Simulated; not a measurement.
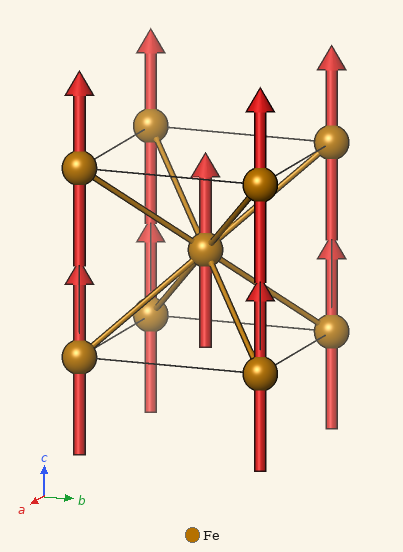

Structure drawing (ball-and-stick), viewed slightly off an axis. The edges of the simulation cell are marked. Arrows are the site magnetic moments above 0.25 μB; longer means larger, and red and blue are up and down (without spin-orbit coupling the axis itself is arbitrary).

This is the state reached for Fe. Results below were computed with an electronic-structure code, DFT, PBE, plane waves (420 eV) with PAW, scalar-relativistic; the settings were k-point mesh 18×18×18, Fermi-Dirac smearing of 0.05 eV, collinear spins.

> Describe the spin arrangement.

Ferromagnetic (within this cell). Site moments: 2 Fe +2.3 μB. The net spin moment of the whole cell is 4.6 μB.

It goes back to a measured structure from the Crystallography Open Database. Earlier steps of the study may have refined or changed the cell and positions. It was run through an electronic-structure code as a DFT input.

At this level of theory the cell isn't at rest (stretched, at -11 GPa), so its distances can differ from those at equilibrium, the more so the softer the solid, and its magnetic state may change on relaxation.

Time and hardware: the PBE equation of state behind this (2 atoms in its input) needed 25 s of wall time on one thread (processor not recorded). The program was a development build.
